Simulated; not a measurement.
# Mo_Al (+1) in a 54-atom cell of AlN (F-43m), part 2 of 3

Aim: the structure, spin and electronic states of Mo_Al in AlN (F-43m) with charge +1. The model is a cell of 54 host atoms with 1 Al taken out and 1 Mo put in.

Plane-wave PAW DFT, r2SCAN; relaxation and single points of a defect supercell at fixed charge in a uniform background.

So far. Step 2 (Relaxing the atoms, r2SCAN): After 60 cycles the residual stands at 0.45, against 0.48 at cycle 31 and a least value of 0.095. The cap of 60 cycles in the input ended the loop.

## Step 3: Geometry

Level of this step: plane-wave PAW DFT, r2SCAN; relaxation of all atoms of a defect supercell at fixed charge in a uniform background; PAW set soft_1.

Each atom starts 0.05 Å or so off its site in a random direction: a symmetric start keeps its symmetry, and would miss off-centre moves and Jahn–Teller distortions. Forces are taken at one point at (¼, ¼, ¼). The cell holds 1 electron fewer than the neutral one, with a uniform background that keeps it neutral on the whole.

The mend: a small smearing, so that levels that cross can share an electron.

qp1.relax_smeared/input.yaml reads:

```yaml
crystal:
  lattice:
    - [0.0, 6.55418986, 6.55418986]
    - [6.55418986, 0.0, 6.55418986]
    - [6.55418986, 6.55418986, 0.0]
  atoms:
    - { symbol: Al, position: [0.0, 0.0, 0.0] }
    - { symbol: "N", position: [0.08333333, 0.08333333, 0.08333333] }
    - { symbol: Al, position: [0.0, 0.0, 0.33333333] }
    - { symbol: "N", position: [0.08333333, 0.08333333, 0.41666667] }
    - { symbol: Al, position: [0.0, 0.0, 0.66666667] }
    - { symbol: "N", position: [0.08333333, 0.08333333, 0.75] }
    - { symbol: Al, position: [0.0, 0.33333333, 0.0] }
    - { symbol: "N", position: [0.08333333, 0.41666667, 0.08333333] }
    - { symbol: Al, position: [0.0, 0.33333333, 0.33333333] }
    - { symbol: "N", position: [0.08333333, 0.41666667, 0.41666667] }
    - { symbol: Al, position: [0.0, 0.33333333, 0.66666667] }
    - { symbol: "N", position: [0.08333333, 0.41666667, 0.75] }
    - { symbol: Al, position: [0.0, 0.66666667, 0.0] }
    - { symbol: "N", position: [0.08333333, 0.75, 0.08333333] }
    - { symbol: Al, position: [0.0, 0.66666667, 0.33333333] }
    - { symbol: "N", position: [0.08333333, 0.75, 0.41666667] }
    - { symbol: Al, position: [0.0, 0.66666667, 0.66666667] }
    - { symbol: "N", position: [0.08333333, 0.75, 0.75] }
    - { symbol: Al, position: [0.33333333, 0.0, 0.0] }
    - { symbol: "N", position: [0.41666667, 0.08333333, 0.08333333] }
    - { symbol: Al, position: [0.33333333, 0.0, 0.33333333] }
    - { symbol: "N", position: [0.41666667, 0.08333333, 0.41666667] }
    - { symbol: Al, position: [0.33333333, 0.0, 0.66666667] }
    - { symbol: "N", position: [0.41666667, 0.08333333, 0.75] }
    - { symbol: Al, position: [0.33333333, 0.33333333, 0.0] }
    - { symbol: "N", position: [0.41666667, 0.41666667, 0.08333333] }
    - { symbol: Al, position: [0.33333333, 0.33333333, 0.33333333] }
    - { symbol: "N", position: [0.41666667, 0.41666667, 0.41666667] }
    - { symbol: Al, position: [0.33333333, 0.33333333, 0.66666667] }
    - { symbol: "N", position: [0.41666667, 0.41666667, 0.75] }
    - { symbol: Al, position: [0.33333333, 0.66666667, 0.0] }
    - { symbol: "N", position: [0.41666667, 0.75, 0.08333333] }
    - { symbol: Al, position: [0.33333333, 0.66666667, 0.33333333] }
    - { symbol: "N", position: [0.41666667, 0.75, 0.41666667] }
    - { symbol: Mo, position: [0.33333333, 0.66666667, 0.66666667] }
    - { symbol: "N", position: [0.41666667, 0.75, 0.75] }
    - { symbol: Al, position: [0.66666667, 0.0, 0.0] }
    - { symbol: "N", position: [0.75, 0.08333333, 0.08333333] }
    - { symbol: Al, position: [0.66666667, 0.0, 0.33333333] }
    - { symbol: "N", position: [0.75, 0.08333333, 0.41666667] }
    - { symbol: Al, position: [0.66666667, 0.0, 0.66666667] }
    - { symbol: "N", position: [0.75, 0.08333333, 0.75] }
    - { symbol: Al, position: [0.66666667, 0.33333333, 0.0] }
    - { symbol: "N", position: [0.75, 0.41666667, 0.08333333] }
    - { symbol: Al, position: [0.66666667, 0.33333333, 0.33333333] }
    - { symbol: "N", position: [0.75, 0.41666667, 0.41666667] }
    - { symbol: Al, position: [0.66666667, 0.33333333, 0.66666667] }
    - { symbol: "N", position: [0.75, 0.41666667, 0.75] }
    - { symbol: Al, position: [0.66666667, 0.66666667, 0.0] }
    - { symbol: "N", position: [0.75, 0.75, 0.08333333] }
    - { symbol: Al, position: [0.66666667, 0.66666667, 0.33333333] }
    - { symbol: "N", position: [0.75, 0.75, 0.41666667] }
    - { symbol: Al, position: [0.66666667, 0.66666667, 0.66666667] }
    - { symbol: "N", position: [0.75, 0.75, 0.75] }
  host:
    repeats: [3, 3, 3]
    atoms:
      - { symbol: Al, position: [0.0, 0.0, 0.0] }
      - { symbol: "N", position: [0.25, 0.25, 0.25] }
total_charge: 1
basis:
  ecutwfc: 500
  xc_grid: 2
hamiltonian:
  xc: r2scan
  pseudopotentials: { kind: paw, paw: { folder: soft_1 } }
kpoints:
  mp_grid: { grid: [1, 1, 1], shift: [0.25, 0.25, 0.25] }
scf:
  occupations: { method: fermi_dirac, width: 0.01 }
  max_iter: 60
output:
  forces: true
  charged_corrections:
    epsilon: 4.64
    static_epsilon: 8.51
    defect_position: [0.333333, 0.666667, 0.666667]
relax:
  f_tol: 0.02
  max_steps: 80
  random_displacement: { amplitude: 0.05, seed: 8517 }
checkpoint:
  write: "../qp1.relax_smeared.run"
  compress: false
  write_wavefunctions: true
  write_every: 100000
```

Launch:

```sh
$ dft run input.yaml --threads 4 --pin off --max-ram 7536MiB --backend cpu --events-out ev --progress --plain --runs-dir out
```

Numbers of over 12 decimals in the logs are rounded to 6 here.

What it wrote:

```text
[...]
Crystal: 54 atoms, lattice volume = 563.102 Å³
Basis set: ecut = 500 eV, 14331 PW (Γ), exchange–correlation on 144×144×144 points (8 copies of the dense FFT grid, shifted against one another)
Bands: 167, of which v1, the nominal top of the filled ones, is band 113 counted from 1 (112 counted from 0)
Symmetry: 1 space group operations
k-points: 1
[...]
SCF iter   1: F=—  HF=-29526.904055 eV  |F-HF|=—  |Δ(HF+E_count)|=         —  Δρ=1.43e-1  dr2=1.41e2  dr2_τ=1.57e1  ethr=3.10e-3  ⟨swp⟩=6.0  Hψ=719  notcnv=0  defer=22
[...]
SCF iter  15: F=-29495.125822 eV  HF=-29495.125822 eV  |F-HF|=4.06e-8  |Δ(HF+E_count)|=   2.27e-5  Δρ=2.17e-5  dr2=1.45e-6  dr2_τ=2.57e-6  ethr=4.42e-9  ⟨swp⟩=3.0  Hψ=519  notcnv=0
SCF 1 converged in 15 iterations: F = -29495.125822 eV  dr2 = 1.45e-6
[...]
relax step   1: F+E_penalty+E_count = -29495.12582214 eV  Δ(F+E_penalty+E_count) = +0.000e0 eV  max|allowed force component| = 2.550e0 eV/Å  Δτ_max = 0.0000 Å  (15 SCF iters, dr2 threshold 1.00e-5 eV, accepted)
[... the SCF cycles and remarks between the steps are left out from here to the last step ...]
relax step   2: F+E_penalty+E_count = -29496.53690400 eV  Δ(F+E_penalty+E_count) = -1.411e0 eV  max|allowed force component| = 1.009e0 eV/Å  Δτ_max = 0.0891 Å  (15 SCF iters, dr2 threshold 1.00e-4 eV, accepted)
relax step   3: F+E_penalty+E_count = -29496.90589677 eV  Δ(F+E_penalty+E_count) = -3.690e-1 eV  max|allowed force component| = 1.115e-1 eV/Å  Δτ_max = 0.0389 Å  (17 SCF iters, dr2 threshold 6.36e-5 eV, accepted)
relax step   4: F+E_penalty+E_count = -29496.89215821 eV  Δ(F+E_penalty+E_count) = +1.374e-2 eV  max|allowed force component| = 1.908e-1 eV/Å  Δτ_max = 0.0298 Å  (14 SCF iters, dr2 threshold 7.77e-7 eV, rejected (line search))
relax step   5: F+E_penalty+E_count = -29496.90956707 eV  Δ(F+E_penalty+E_count) = -3.670e-3 eV  max|allowed force component| = 5.089e-2 eV/Å  Δτ_max = 0.0146 Å  (16 SCF iters, accepted)
relax step   6: F+E_penalty+E_count = -29496.91001641 eV  Δ(F+E_penalty+E_count) = -4.493e-4 eV  max|allowed force component| = 5.091e-2 eV/Å  Δτ_max = 0.0233 Å  (19 SCF iters, accepted)
relax step   7: F+E_penalty+E_count = -29496.91049352 eV  Δ(F+E_penalty+E_count) = -4.771e-4 eV  max|allowed force component| = 8.139e-3 eV/Å  Δτ_max = 0.0081 Å  (10 SCF iters, dr2 threshold 5.40e-7 eV, accepted)
iter 1 solved again at ethr=1.29e-10 eV; its pass at ethr=3.10e-3 eV (dr2=2.91e-7 eV) is discarded
[...]
SCF iter   5: F=-29496.910494 eV  HF=-29496.910494 eV  |F-HF|=4.65e-8  |Δ(HF+E_count)|=   4.46e-9  Δρ=5.02e-6  dr2=9.04e-8  dr2_τ=8.77e-9  ethr=4.42e-11  ⟨swp⟩=2.0  Hψ=404  notcnv=0
SCF 8 converged in 5 iterations: F = -29496.910494 eV  dr2 = 9.04e-8
relax step   8: F+E_penalty+E_count = -29496.91049360 eV  Δ(F+E_penalty+E_count) = -7.948e-8 eV  max|allowed force component| = 8.129e-3 eV/Å  Δτ_max = 0.0000 Å  (5 SCF iters, accepted)
NSCF: frozen V_eff on 1 k-points
the band table was solved once a step of the walk had ended and its energy, with any forces and stress, was formed, with the checks that follow a solve (878 applications of the Hamiltonian). They found nothing against the state; [...]
[...]
SCF iter   3: F=-29496.910494 eV  HF=-29496.910494 eV  |F-HF|=1.37e-8  |Δ(HF+E_count)|=   2.59e-8  Δρ=1.06e-6  dr2=1.89e-8  dr2_τ=2.80e-10  ethr=4.00e-11  ⟨swp⟩=1.0  Hψ=406  notcnv=0
SCF 9 converged in 3 iterations: F = -29496.910494 eV  dr2 = 1.89e-8
[...]
SCF converged after 3 iterations
Free energy (F): -29496.910494 eV
[...]
Internal energy: -29496.882768 eV  (E = F + TS)
E sigma→0 (E₀):  -29496.896631 eV
Entropy (-TS):   -0.027726 eV (-0.513 meV/atom)
Fermi energy:    10.168464 eV
[...]
--- Forces (eV/Å), atoms counted from 1 ---
  atom   1  Al     0.00209680     0.00130226     0.00235881
  atom   2  N     -0.00006856    -0.00085228    -0.00229182
  [... 2 atoms left out ...]
  atom   5  Al    -0.00043373    -0.00029589     0.00142986
  [... 7 atoms left out ...]
  atom  13  Al    -0.00111668     0.00131167     0.00000342
  [... 4 atoms left out ...]
  atom  18  N     -0.00332622     0.00347399     0.00197200
  [... 4 atoms left out ...]
  atom  23  Al     0.00623716     0.00025212     0.00358083
  [... 6 atoms left out ...]
  atom  30  N      0.00247754    -0.00328372     0.00154952
  atom  31  Al     0.00617406     0.00605646    -0.00025409
  [... 2 atoms left out ...]
  atom  34  N      0.00253636     0.00234945    -0.00206350
  atom  35  Mo    -0.00442254    -0.00627324    -0.00860132
  atom  36  N      0.00182761     0.00191103     0.00103993
  [... 16 atoms left out ...]
  atom  53  Al    -0.00145268     0.00531157     0.00292532
  [... 1 atom left out ...]
  max |Σ_I F_I| component: 2.61e-2 eV/Å
--- Charged-cell corrections in eV (Makov–Payne, q = +1.000 e, ε = 8.510) ---
  F (periodic)     = -29496.910494  (uncorrected; the corrections below are reported, never added to it)
  E_corr1          = +0.295917  (monopole, q²α_M/2εL)
  F Makov-Payne    = -29496.614577  (F + E_corr1; no measured alignment; for a localised charge, not one spread in a band: unchecked)
  no potential alignment in this run, which stands beside a crystal: run the host's input off dft write-host-input, and read the two finished runs by dft place-levels (neither reads a slab, a wire or a sheet, whose cell leaves a vacuum)
--- Band table (eV) ---
[...]
--- Relaxed structure (8 steps of the walk, 7 accepted, 0 SCFs on fresh bases) ---
  F+E_penalty+E_count = -29496.91049360 eV   max|allowed force component| = 8.129e-3 eV/Å
  atoms:
    - { symbol: Al, position: [-0.000402, 0.001508, -0.000758] }
    - { symbol: N, position: [0.083614, 0.084686, 0.082412] }
    [... 2 atoms left out ...]
    - { symbol: Al, position: [-0.003383, 0.007098, 0.664446] }
    [... 7 atoms left out ...]
    - { symbol: Al, position: [-0.003394, 0.666690, 0.004862] }
    [... 4 atoms left out ...]
    - { symbol: N, position: [0.072442, 0.755138, 0.752887] }
    [... 4 atoms left out ...]
    - { symbol: Al, position: [0.332253, 0.005923, 0.664333] }
    [... 6 atoms left out ...]
    - { symbol: N, position: [0.420857, 0.406695, 0.752935] }
    - { symbol: Al, position: [0.332256, 0.666602, 0.003623] }
    [... 2 atoms left out ...]
    - { symbol: N, position: [0.420843, 0.755156, 0.404463] }
    - { symbol: Mo, position: [0.332336, 0.666550, 0.664315] }
    - { symbol: N, position: [0.419570, 0.753899, 0.751599] }
    [... 16 atoms left out ...]
    - { symbol: Al, position: [0.671590, 0.666589, 0.664328] }
    [... 1 atom left out ...]
```

The job ended after 1.8 min (4 threads of Arm Neoverse V1, shared host; peak memory 1.2 GiB; 7 min of CPU time).

The steps of the relaxation:

| step | energy less that of the first step (eV) | largest force component (eV/Å) |
| --- | --- | --- |
| 1 | 0.0000 | 2.5504 |
| 2 | -1.4111 | 1.0087 |
| 3 | -1.7801 | 0.1115 |
| 4 | -1.7663 | 0.1908 |
| 5 | -1.7837 | 0.0509 |
| 6 | -1.7842 | 0.0509 |
| 7 | -1.7847 | 0.0081 |
| 8 | -1.7847 | 0.0081 |

Relaxation step 4 was tried and not accepted.

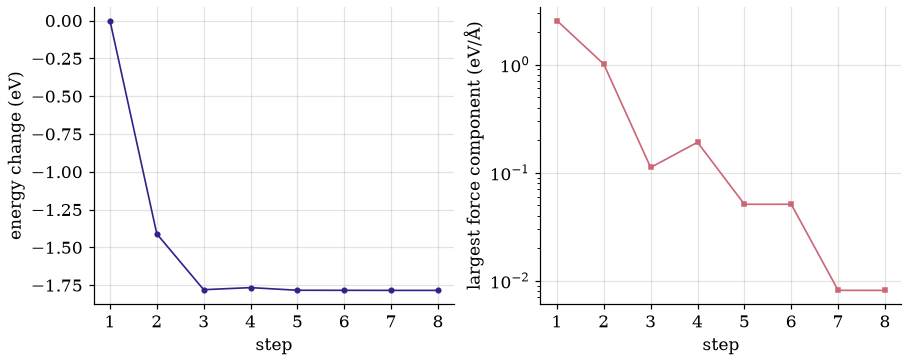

Energy and largest force along the relaxation.

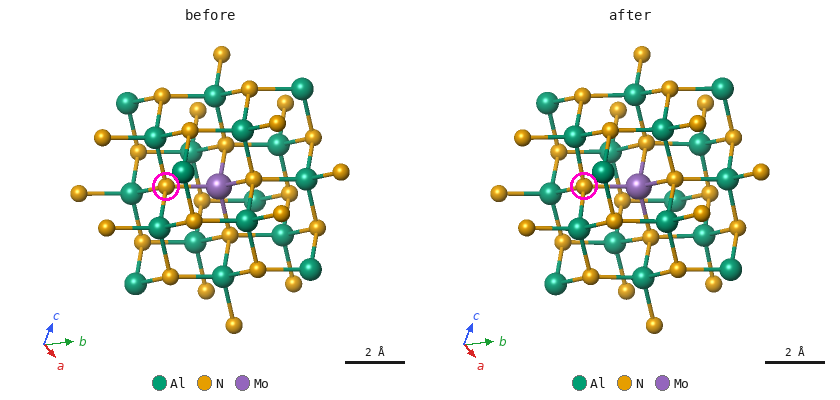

Before and after: the atoms that start within 5 Å of the centre. N30, which moves most, is ringed if it is among them.

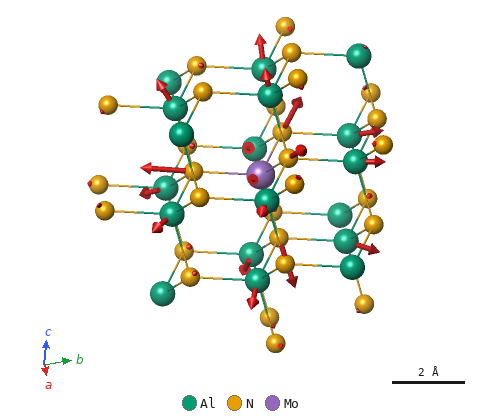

Displacements in the relaxation from the typed sites near the centre, exaggerated, the mean shift taken out; the longest in the cell stands for 0.08 Å.

The atoms that moved most (Å, from the sites as typed, ahead of the random displacement, the mean shift of all atoms taken out):

| atom | dx | dy | dz | length |
| --- | --- | --- | --- | --- |
| N30 | -0.046 | 0.053 | -0.046 | 0.084 |
| N34 | -0.046 | -0.046 | 0.053 | 0.084 |
| N18 | 0.052 | -0.046 | -0.046 | 0.084 |
| N36 | 0.036 | 0.036 | 0.036 | 0.062 |
| Al33 | -0.035 | -0.035 | -0.013 | 0.051 |
| Al17 | -0.013 | -0.035 | -0.035 | 0.051 |
| Al29 | -0.035 | -0.013 | -0.035 | 0.051 |
| Al25 | 0.016 | 0.032 | -0.031 | 0.047 |

The largest force component ends at 0.0081 eV/Å, within the tolerance of 0.02 eV/Å. The energy fell by 1.78 eV, counted from the randomly displaced start.

Neighbours of Mo35 at the end:

| atom | distance (Å) |
| --- | --- |
| N34 | 1.967 |
| N30 | 1.967 |
| N18 | 1.967 |
| N36 | 1.982 |
| Al29 | 3.116 |
| Al33 | 3.117 |
| Al17 | 3.117 |
| Al51 | 3.134 |
| Al47 | 3.134 |
| Al21 | 3.134 |
| Al25 | 3.134 |
| Al5 | 3.134 |
| Al13 | 3.134 |
| Al53 | 3.145 |
| Al31 | 3.145 |
| Al23 | 3.145 |

[end of part 2 of 3]

[Logs are printed without paths, hosts, clocks, repeated set-up lines and the standing remarks that a program may print on its own settings, such as how far it seeks lower states.]

[Hosts, paths, dates, database ids (printed as entryN), source tags and the programs' standing remarks are cut or masked in the printed files.]

[A defect's name tells the site on which it was built; relaxed atoms can leave that site.]

[For some hosts the program warned that the k-mesh of the response run may be too coarse for force constants and the static dielectric constant; such warnings are not shown here.]
